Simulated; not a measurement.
# CH (doublet): correlated methods under varied settings

Aim: run CH (doublet) at one geometry under a spread of methods and options, and see what each costs and gives.

Program: an electronic-structure code, Gaussian basis. Level of theory: the settings change from run to run. These are calculated values, not measurements.

15 further runs of the same task are left out: 4 that didn't finish, 11 set aside as unsound or not needed.

### Step 1. The system

The geometry is a PBE0/def2-TZVP stationary point (not a proven minimum).

2 atoms, charge 0, spin multiplicity 2.

Atoms are counted from 1 here; the program's logs count them from 0.

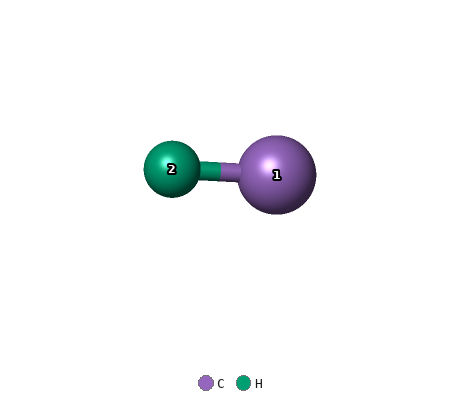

The geometry (carbon purple, hydrogen teal); atoms are numbered from 1 in the order of the file.

### Step 2. BCCD/aug-cc-pVDZ

in.yaml

```yaml
crystal:
  periodic: [false, false, false]
  atoms:
    - {symbol: C, position_ang: [0.000000, 0.000000, 0.000000]}
    - {symbol: H, position_ang: [0.000000, 0.000000, 1.122532]}
basis:
  gaussian: {orbitals: aug-cc-pVDZ}
magnetization: {spin_polarized: true, initial_magnetization: 1}
hamiltonian: {xc: {name: PBE}}
correlation: {method: bccd, electrons: outside_noble_gas}
scf: {lower_state_search: off}
```

The run is started by

```console
dft run in.yaml --threads 1 --pin off --events-out ev --progress --plain --max-ram 2393MiB
```

Output (excerpt; [...] marks lines left out):

```text
Functional definition: PBE
  name "PBE"
  cite "Perdew, Burke & Ernzerhof, Phys. Rev. Lett. 77, 3865 (1996) doi:10.1103/PhysRevLett.77.3865"
  parent pbe
[...]
325 factors; integrals over basis functions are off by at most 7.1e-4 eV
[...]
mean field -1045.52841263 eV, -38.4224604796 hartree, gradient 9.1e-6 eV, S^2 0.752718; 0 other end points of the search recorded, 0 dependent functions left out
1 core orbitals not correlated: weight in the atoms' cores, before any rotation towards them, 1.000 or more for the frozen orbitals, at most 0.000 for the correlated occupied ones
reference -1041.37603807 eV, -38.2698635289 hartree; 3, 2 occupied and 28, 29 virtual orbitals, 325 factors
second order -2.34472236 eV of doubles, -0.09452390 eV of singles
cycle   1  -2.88396130 eV  change   -4.5e-1 eV  update   5.0e-2
[...]
cycle  10  -3.10442091 eV  change   -3.8e-6 eV  update   5.7e-6
Total energy: -1044.48045897 eV, -38.3839488929 hartree
Checks for a lower state left out: stability, starts, cluster_reference, orbital_swaps, neighbouring_geometries, increment
```

It took 0.54 s on 1 thread of Arm Neoverse V1, shared host.

From the report: ⟨S²⟩ of the determinant 0.753 (pure doublet: 0.75); correlation -3.1044 eV; largest double amplitude 0.07.

### Step 3. HF/cc-pVTZ

in.yaml

```yaml
crystal:
  periodic: [false, false, false]
  atoms:
    - {symbol: C, position_ang: [0.000000, 0.000000, 0.000000]}
    - {symbol: H, position_ang: [0.000000, 0.000000, 1.122532]}
basis:
  gaussian: {orbitals: cc-pVTZ, fitting: {mean_field: def2-universal-jkfit}}
magnetization: {spin_polarized: false, initial_magnetization: 1}
hamiltonian: {xc: hf}
output: {orbitals: {seedname: orbitals}}
```

Same command.

Output:

```text
Functional definition: HF
  name "HF"
  cite "Fock, Z. Phys. 61, 126 (1930) doi:10.1007/BF01340294"
  parent pbe
  exchange = exact_x
  correlation = 0
93 factors; integrals over basis functions are off by at most 1.1e0 eV
mean field evaluation 1: about -1041.1585 eV, gradient 8.1e0 eV
mean field evaluation 2: about -1041.5303 eV, gradient 3.0e0 eV
mean field evaluation 4: about -1041.5664 eV, gradient 1.4e-1 eV
mean field evaluation 8: about -1041.4606 eV, gradient 4.8e0 eV
mean field -1041.56660974 eV, -38.2768669087 hartree, gradient 1.2e-5 eV, S^2 0.750000; 0 other end points of the search recorded, 0 dependent functions left out
reference -1041.56660974 eV, -38.2768669087 hartree; 4, 3 occupied and 40, 41 virtual orbitals, 93 factors
Total energy: -1041.56660974 eV, -38.2768669087 hartree
```

Wall time 0.09 s (1 thread of Arm Neoverse V1, shared host).

### Step 4. BCCD(T) on ROHF/def2-mTZVP

in.yaml

```yaml
crystal:
  periodic: [false, false, false]
  atoms:
    - {symbol: C, position_ang: [0.000000, 0.000000, 0.000000]}
    - {symbol: H, position_ang: [0.000000, 0.000000, 1.122532]}
basis:
  gaussian: {orbitals: def2-mTZVP}
magnetization: {spin_polarized: false, initial_magnetization: 1}
correlation: {method: bccd_t, electrons: outside_noble_gas}
accuracy: high
```

Launched as before.

Output (excerpt; [...] marks lines left out):

```text
Functional definition: HF
  name "HF"
  cite "Fock, Z. Phys. 61, 126 (1930) doi:10.1007/BF01340294"
  parent pbe
[...]
363 factors; integrals over basis functions are off by at most 5.1e-9 eV
[...]
mean field -1041.48090635 eV, -38.2737173672 hartree, gradient 6.2e-9 eV, S^2 0.750000; 3 other end points of the search recorded, 0 dependent functions left out
[...]
determinant -1041.48090635 eV, -38.2737173672 hartree, with singles and doubles -1044.33115157 eV, -38.3784619472 hartree
determinant -1038.00252168 eV, -38.1458890885 hartree, with singles and doubles -1040.87294802 eV, -38.2513753107 hartree
1 core orbitals not correlated: weight in the atoms' cores, before any rotation towards them, 1.000 or more for the frozen orbitals, at most 0.000 for the correlated occupied ones
reference -1041.48090635 eV, -38.2737173672 hartree; 3, 2 occupied and 18, 19 virtual orbitals, 363 factors
second order -2.14492488 eV of doubles, -0.06409601 eV of singles
cycle   1  -2.83700047 eV  change   -3.4e-2 eV  update   1.2e-2
[...]
cycle  21  -2.84351398 eV  change  -1.6e-10 eV  update  2.8e-10
perturbative correction -0.05842996 eV, -0.0021472616 hartree
Total energy: -1044.38285029 eV, -38.3803618402 hartree
```

It took 0.63 s on 1 thread of Arm Neoverse V1, shared host.

From the report: correlation -2.9019 eV; largest double amplitude 0.09.

### Step 5. CCSDT on UHF/pcseg-2

in.yaml

```yaml
crystal:
  periodic: [false, false, false]
  atoms:
    - {symbol: C, position_ang: [0.000000, 0.000000, 0.000000]}
    - {symbol: H, position_ang: [0.000000, 0.000000, 1.122532]}
basis:
  gaussian: {orbitals: pcseg-2}
magnetization: {spin_polarized: true, initial_magnetization: 1}
correlation: {method: ccsdt, electrons: all, diis_vectors: 1}
```

Launched as before.

Output (excerpt; [...] marks lines left out):

```text
Functional definition: HF
  name "HF"
  cite "Fock, Z. Phys. 61, 126 (1930) doi:10.1007/BF01340294"
  parent pbe
[...]
497 factors; integrals over basis functions are off by at most 2.1e-7 eV
[...]
mean field -1041.72347415 eV, -38.2826315694 hartree, gradient 2.2e-6 eV, S^2 1.094367; 11 other end points of the search recorded, 0 dependent functions left out
determinant -1041.72347415 eV, -38.2826315694 hartree, with singles and doubles -1045.07316535 eV, -38.4057304506 hartree
determinant -1039.90222004 eV, -38.2157017153 hartree, with singles and doubles -1043.55575241 eV, -38.3499665537 hartree
determinant -1039.71875742 eV, -38.2089595884 hartree, with singles and doubles -1043.39807275 eV, -38.3441719331 hartree
determinant -1038.27593460 eV, -38.1559368279 hartree, with singles and doubles -1041.84127066 eV, -38.2869605115 hartree
determinant -1041.63456634 eV, -38.2793642678 hartree, with singles and doubles -1045.15716256 eV, -38.4088172911 hartree
reference -1041.72347415 eV, -38.2826315694 hartree; 4, 3 occupied and 40, 41 virtual orbitals, 497 factors
second order -2.58443524 eV of doubles, -0.00000000 eV of singles
cycle   1  -2.98710434 eV  change   -4.0e-1 eV  update   5.2e-2
[...]
cycle  12  -3.46662414 eV  change   -1.5e-7 eV  update   1.5e-7
Total energy: -1045.19009829 eV, -38.4100276569 hartree
```

It took 30 s on 1 thread of Arm Neoverse V1, shared host.

From the report: ⟨S²⟩ of the determinant 1.094 (pure doublet: 0.75); correlation -3.4666 eV; T1 0.102; largest double amplitude 0.11.

### Step 6. CCSDT(Q)/B on UHF/cc-pVTZ

in.yaml

```yaml
crystal:
  periodic: [false, false, false]
  atoms:
    - {symbol: C, position_ang: [0.000000, 0.000000, 0.000000]}
    - {symbol: H, position_ang: [0.000000, 0.000000, 1.122532]}
basis:
  gaussian: {orbitals: cc-pVTZ}
magnetization: {spin_polarized: true, initial_magnetization: 1}
correlation: {method: ccsdt_q_b, electrons: outside_noble_gas, diis_vectors: 2}
output: {forces: true}
```

Launched as before.

Output (excerpt; [...] marks lines left out):

```text
Functional definition: HF
  name "HF"
  cite "Fock, Z. Phys. 61, 126 (1930) doi:10.1007/BF01340294"
  parent pbe
[...]
489 factors; integrals over basis functions are off by at most 2.4e-7 eV
[...]
mean field -1041.78103483 eV, -38.2847468855 hartree, gradient 2.7e-6 eV, S^2 1.101409; 10 other end points of the search recorded, 0 dependent functions left out
determinant -1041.78103483 eV, -38.2847468855 hartree, with singles and doubles -1045.09182415 eV, -38.4064161490 hartree
determinant -1039.96568040 eV, -38.2180338406 hartree, with singles and doubles -1043.55246781 eV, -38.3498458468 hartree
determinant -1039.78574288 eV, -38.2114212587 hartree, with singles and doubles -1043.38585641 eV, -38.3437229908 hartree
determinant -1038.30592185 eV, -38.1570388391 hartree, with singles and doubles -1041.85530317 eV, -38.2874761967 hartree
determinant -1041.68742729 eV, -38.2813068719 hartree, with singles and doubles -1045.18361854 eV, -38.4097895305 hartree
1 core orbitals not correlated: weight in the atoms' cores, before any rotation towards them, 1.000 or more for the frozen orbitals, at most 0.000 for the correlated occupied ones
reference -1041.78103483 eV, -38.2847468855 hartree; 3, 2 occupied and 40, 41 virtual orbitals, 489 factors
second order -2.52849570 eV of doubles, -0.00000000 eV of singles
cycle   1  -2.93853899 eV  change   -4.1e-1 eV  update   5.4e-2
[...]
cycle  59  -3.43549139 eV  change    4.9e-7 eV  update   2.9e-7
perturbative correction -0.00217640 eV, -0.0000799811 hartree
[...]
Total energy: -1045.21870261 eV, -38.4110788464 hartree
Atom 0 at     0.000000     0.000000     0.000000 Å, force    -0.000000     0.000001    -0.005020 eV/Å
Atom 1 at     0.000000     0.000000     1.122532 Å, force     0.000000    -0.000001     0.005020 eV/Å
Dipole moment:     0.000000    -0.000031     0.294855 e Å
```

Wall time 72 s (1 thread of Arm Neoverse V1, shared host); peak memory 1 GiB.

From the report: ⟨S²⟩ of the determinant 1.101 (pure doublet: 0.75); correlation -3.4377 eV; T1 0.122; largest double amplitude 0.12.

### Step 7. All runs side by side

Where basis and cores are those of an earlier FCI/cc-pVTZ run (-1045.2187 eV), and the state is the same kind, the miss against it is given.

```csv
level,correlated,functions,energy (eV),from FCI (meV),time
BCCD/aug-cc-pVDZ (on PBE orbitals),outside noble gas,32,-1044.4805,,0.54 s
HF/cc-pVTZ,,44,-1041.5666,3652.1,0.09 s
BCCD(T) on ROHF/def2-mTZVP,outside noble gas,22,-1044.3829,,0.63 s
CCSDT on UHF/pcseg-2,all,44,-1045.1901,,30 s
CCSDT(Q)/B on UHF/cc-pVTZ,outside noble gas,44,-1045.2187,0.0,72 s
```

### Step 8. Outcome

```
quantity                            value
    runs                                5
quickest               HF/cc-pVTZ, 0.09 s
 slowest  CCSDT(Q)/B on UHF/cc-pVTZ, 72 s
```

Total energies in different bases, with other cores or another treatment of relativity can't be set against each other. CCSDT(Q)/B on UHF/cc-pVTZ took 795 times as long as HF/cc-pVTZ; the jobs differ in more than the method. Hartree-Fock, CASSCF and CASCI lack dynamic correlation by design.
